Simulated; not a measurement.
## Au2S: single-point calculation

Au2S (Pn-3m, 6 atoms in the cell), computed with DFT, r2SCAN, plane waves, PAW, no spin polarisation.

The structure derives from an entry of the Crystallography Open Database. The geometry comes from this level: r2SCAN. Figures and captions count atoms from 1; the log counts them from 0 in places.

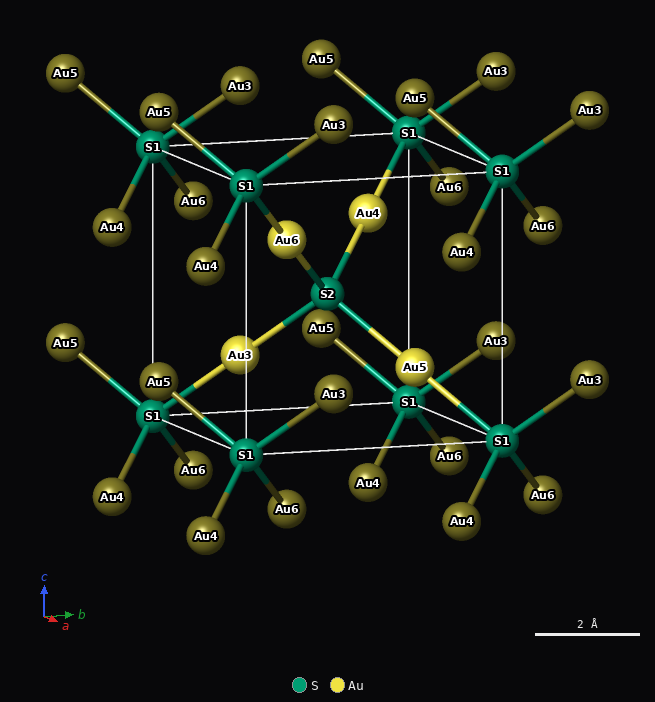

*The structure (ball-and-stick view of the cell of the calculation, seen slightly off an axis; neighbours outside the cell are drawn fainter; atoms are numbered from 1 in the order of the input).*

## Input file
```yaml
crystal:
  lattice:
    - [5.2798264097, 0.0, 0.0]
    - [0.0, 5.2798264097, 0.0]
    - [0.0, 0.0, 5.2798264097]
  atoms:
    - { symbol: S, position: [0.0, 0.0, 0.0] }
    - { symbol: S, position: [0.5, 0.5, 0.5] }
    - { symbol: Au, position: [0.25, 0.25, 0.25] }
    - { symbol: Au, position: [0.25, 0.75, 0.75] }
    - { symbol: Au, position: [0.75, 0.75, 0.25] }
    - { symbol: Au, position: [0.75, 0.25, 0.75] }
kpoints:
  mp_grid: { grid: [4, 4, 4] }
hamiltonian:
  xc: r2scan
scf:
  occupations: { method: fixed }
  n_extra_bands: 5
output:
  forces: true
  stress: true
  eigenvalues: true
```

Hardware: 2 threads of Intel Xeon (Sapphire Rapids), 64 GiB of memory available, shared host.

Run as:
```bash
dft run input.yaml --threads 2 --pin off --max-ram 3686MiB --backend cpu --events-out ev --progress --plain --runs-dir out
```

## The program's output
```
scf.n_extra_bands = 5 over 44 filled bands (N_el = 88.0): the run solves 49 bands
Engine: dft, x86_64-unknown-linux-gnu
Pseudopotentials: kind: paw
Pseudopotential: S, paw, valence charge 6, recommended cutoff 500 eV (meta_gga), S.paw
Pseudopotential: Au, paw, valence charge 19, recommended cutoff 500 eV (meta_gga), Au.paw
Functional definition: r2SCAN
  parameter k0 = 0.174
  parameter k1 = 0.065
  parameter a1 = 4.9479
  exchange = r2scan_x(k0 = k0, k1 = k1, a1 = a1)
  correlation = r2scan_c
Crystal: 6 atoms, lattice volume = 147.183 Å³
Basis set: ecut = 500 eV, 3743 PW (Γ), exchange–correlation on 160×160×160 points (64 copies of the dense FFT grid, shifted against one another)
Bands: 49, of which v1, the nominal top of the filled ones, is band 44 counted from 1 (43 counted from 0)
Symmetry: 48 space group operations
Space group: Pn-3m (ITA 224), of the structure as read, at distance tolerance 5.3e-5 Å
k-points: 10 of 64
Non-local potential: S, projectors of the file, l = 0: 2, l = 1: 2, l = 2: 2
Non-local potential: Au, projectors of the file, l = 0: 3, l = 1: 2, l = 2: 2, l = 3: 1
PAW form: soft (Blöchl's): semilocal exchange-correlation on the pseudo side does not see the compensation charge
PAW frozen core: S, regenerated for the run's functional (the file was generated under x = pbe(κ = 0.804, μ = 0.2195149727645171), c = pbe(β = 0.06672455060314922))
PAW frozen core: Au, regenerated for the run's functional (the file was generated under x = pbe(κ = 0.804, μ = 0.2195149727645171), c = pbe(β = 0.06672455060314922))
PAW one-centre angular grid: S, 302 points (default); XC on 160 Gauss nodes
PAW one-centre angular grid: Au, 590 points (default); XC on 160 Gauss nodes
Initial density: superposition of atomic densities (neutral atoms: chi_scale 0, normalization atom), corrected by the library's trained network
Initial wavefunctions: pseudopotential atomic-orbital guess
Functional: x = r2scan, c = r2scan; τ floored in thin density (d = 2e-4 eV/Å³)
SCF iter   1: F=—  HF=-54466.330021 eV  |F-HF|=—  |Δ(HF+E_count)|=         —  Δρ=8.71e-3  dr2=1.25e-1  dr2_τ=1.18e-1  ethr=1.77e-3  ⟨swp⟩=4.8  Hψ=1716  notcnv=0  defer=21
preconditioner: auto → Resta (q_TF=auto, 2.504 Å⁻¹)  ε∞=8.9  [insulator: Δε(μ)=2.511 eV  Ē_g=8.147 eV  n_scr=32 (ndim 8)  ℏωp=22.9 eV  f_vac=0.048  ε∞_Penn≈8.9]
SCF iter   2: F=—  HF=-54466.327572 eV  |F-HF|=—  |Δ(HF+E_count)|=   2.45e-3  Δρ=3.07e-3  dr2=8.25e-3  dr2_τ=4.34e-3  ethr=1.42e-4  ⟨swp⟩=2.0  Hψ=832  notcnv=0  defer=28
SCF iter   3: F=—  HF=-54466.328768 eV  |F-HF|=—  |Δ(HF+E_count)|=   1.20e-3  Δρ=1.35e-3  dr2=9.68e-4  dr2_τ=1.60e-4  ethr=9.37e-6  ⟨swp⟩=2.6  Hψ=778  notcnv=0  defer=28
SCF iter   4: F=—  HF=-54466.329208 eV  |F-HF|=—  |Δ(HF+E_count)|=   4.40e-4  Δρ=2.12e-4  dr2=4.03e-5  dr2_τ=5.01e-6  ethr=1.10e-6  ⟨swp⟩=2.0  Hψ=935  notcnv=0  defer=28
SCF iter   5: F=—  HF=-54466.329227 eV  |F-HF|=—  |Δ(HF+E_count)|=   1.91e-5  Δρ=4.10e-5  dr2=2.80e-6  dr2_τ=1.88e-7  ethr=4.58e-8  ⟨swp⟩=2.3  Hψ=849  notcnv=0  defer=16
SCF iter   6: F=—  HF=-54466.329228 eV  |F-HF|=—  |Δ(HF+E_count)|=   1.21e-6  Δρ=9.24e-6  dr2=1.11e-7  dr2_τ=1.11e-8  ethr=3.18e-9  ⟨swp⟩=2.0  Hψ=757  notcnv=0  defer=16
SCF iter   7: F=-54466.329228 eV  HF=-54466.329228 eV  |F-HF|=1.62e-9  |Δ(HF+E_count)|=   2.94e-8  Δρ=2.44e-6  dr2=7.53e-9  dr2_τ=6.44e-10  ethr=1.14e-10  ⟨swp⟩=10.3  Hψ=2190  notcnv=0
SCF 1 converged in 7 iterations: F = -54466.329228 eV  dr2 = 7.53e-9
  greatest PAW one-centre occupation: 1.003 electrons in one spin orbital (limit 2), on the Au atom at site 5 (counted from 0), in its partial waves of l = 0
```

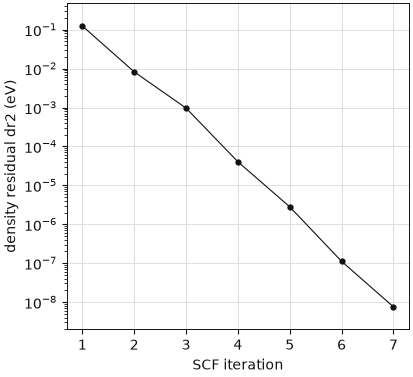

*Convergence of the self-consistent field: density residual dr2 against the SCF iteration.*

The residual falls at every step.

```
SCF converged after 7 iterations
Free energy (F): -54466.329228 eV
Harris-Foulkes:  -54466.329228 eV  (|F-HF|=1.62e-9)
Internal energy: -54466.329228 eV  (E = F + TS)
E sigma→0 (E₀):  -54466.329228 eV
Fermi energy:    8.601532 eV
--- Per-component energies (eV) ---
  E_band       = -1665.506584
  E_kinetic    = 2638.675355
  E_local      = -10930.668263  (includes V_loc(G=0)·N_el)
  E_nonlocal   = 356.011557
  E_hartree    = 4552.924984
  E_xc         = -1054.049519
  E_vxc        = -1416.708775  (∫ρ·V_xc dr)
  E_paw        = -40144.244798  (= ΣΔE_a)
  E_vpaw       = -1513.569512  (= ΣTr[D̂ρ^β])
  E_aug_tail   = 0.003056  (compensation charges beyond the density's cutoff)
  E_vtau       = 94.891769  (kinetic-family band-sum trace: ∫τ·v_τ [+ j·A + Jᵃ·Aᵃ] dr)
  E_ewald      = -9884.056772
  E_core_change = -0.924828  (= ΣΔE_core)
  E_smearing   = -0.000000  (= −TS)
  E_closure    = -0.000000  (closes the sum)
  Σ components = -54466.329228   (vs F -54466.329228, Δ=0.00e0)
--- Forces (eV/Å), atoms counted from 1 ---
  atom   1  S     -0.00000000     0.00000000     0.00000000
  atom   2  S      0.00000000     0.00000000    -0.00000000
  atom   3  Au     0.00000000     0.00000000     0.00000000
  atom   4  Au     0.00000000     0.00000000     0.00000000
  atom   5  Au     0.00000000     0.00000000     0.00000000
  atom   6  Au     0.00000000    -0.00000000    -0.00000000
  max |Σ_I F_I| component: 2.31e-18 eV/Å
--- Stress (GPa, compression-positive) ---
       -0.040156       0.000000       0.000000
        0.000000      -0.040156       0.000000
        0.000000       0.000000      -0.040156
  P = ⅓ Tr σ = -0.0402 GPa (-0.402 kbar)
--- Band table (eV; the first three rows and the last of 10) ---
  k-point 0: bands = ["-97.4893", "-97.4891", "-97.4891", "-97.4891", "-48.7226", "-48.7132", "-48.7132", "-48.7132", "-48.1888", "-48.1888", "-48.1846", "-48.1846", "-48.1846", "-48.1831", "-48.1831", "-48.1831", "-6.0859", "-4.6615", "1.7190", "1.7190", "1.7190", "4.9574", "5.1387", "5.1387", "5.1854", "5.1854", "5.1854", "5.6928", "5.6928", "5.6928", "6.2006", "6.2006", "6.2729", "6.2729", "6.2729", "6.3139", "6.3139", "6.3139", "6.8606", "6.8606", "6.8606", "8.6015", "8.6015", "8.6015", "11.0375", "11.0375", "11.1108", "15.3801", "15.3801"]
  k-point 1: bands = ["-97.4893", "-97.4892", "-97.4891", "-97.4891", "-48.7213", "-48.7146", "-48.7132", "-48.7132", "-48.1882", "-48.1880", "-48.1852", "-48.1844", "-48.1844", "-48.1839", "-48.1832", "-48.1832", "-5.9133", "-4.9191", "1.8774", "1.8774", "2.1601", "4.3485", "4.3485", "4.4413", "5.1793", "5.2753", "5.3041", "5.8226", "5.8773", "5.8773", "6.0936", "6.2043", "6.2281", "6.2609", "6.3127", "6.3127", "6.6711", "6.7858", "6.7858", "7.1261", "7.1261", "7.5255", "8.4888", "8.4888", "11.7228", "11.7548", "12.6749", "14.2941", "14.2941"]
  k-point 2: bands = ["-97.4892", "-97.4892", "-97.4891", "-97.4891", "-48.7179", "-48.7179", "-48.7132", "-48.7132", "-48.1867", "-48.1867", "-48.1859", "-48.1859", "-48.1842", "-48.1842", "-48.1835", "-48.1835", "-5.4563", "-5.4563", "2.0896", "2.0896", "3.2265", "3.2265", "3.7949", "3.7949", "5.4826", "5.4826", "5.6511", "5.6511", "5.9673", "5.9673", "6.0281", "6.0281", "6.3330", "6.3330", "6.4027", "6.4027", "6.4250", "6.4250", "6.6979", "6.6979", "7.9343", "7.9343", "8.2017", "8.2017", "13.1839", "13.1839", "13.3562", "13.3562", "13.6269"]
  k-point 9: bands = ["-97.4892", "-97.4892", "-97.4892", "-97.4892", "-48.7229", "-48.7132", "-48.7132", "-48.7132", "-48.1884", "-48.1884", "-48.1884", "-48.1833", "-48.1833", "-48.1829", "-48.1829", "-48.1829", "-5.9745", "-4.7240", "1.7774", "1.7774", "1.7774", "5.1212", "5.1212", "5.1212", "5.2657", "5.2657", "5.2657", "5.2936", "5.2936", "6.0471", "6.0471", "6.0471", "6.0584", "6.0584", "6.0584", "6.3964", "6.3964", "6.3964", "6.8014", "6.8014", "7.6318", "7.8995", "7.8995", "7.8995", "12.5355", "12.5355", "12.5355", "14.1440", "14.5820"]
```

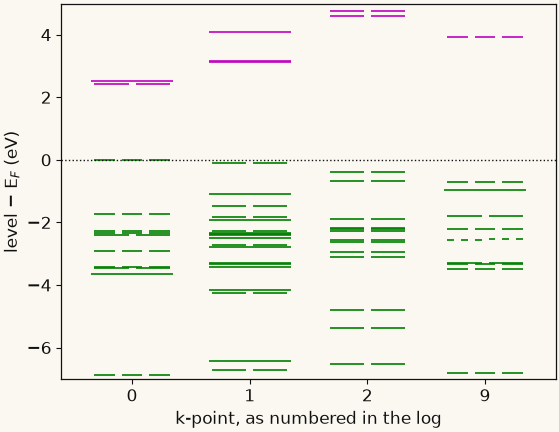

*Kohn–Sham levels near the Fermi level (dotted) at the few k-points that the log prints; levels within 0.02 eV of each other stand side by side.*

Among these points the highest filled and lowest empty levels are 2.44 eV apart, which is the gap on the mesh.

## Summary

- outcome: converged
- space group (tolerance 0.01 Å): Pn-3m (224)
- electrons treated: 88
- free energy: −54466.3292 eV
- Fermi energy: 8.602 eV
- gap on the k-point mesh: 2.44 eV
- pressure: −0.04 GPa
- largest force (length of the vector): under 0.001 eV/Å
- wall time: 3.9 s (CPU time 7.3 s)
- peak memory: 0.74 GiB

## Notes

Spin–orbit coupling is left out, which matters for Au.
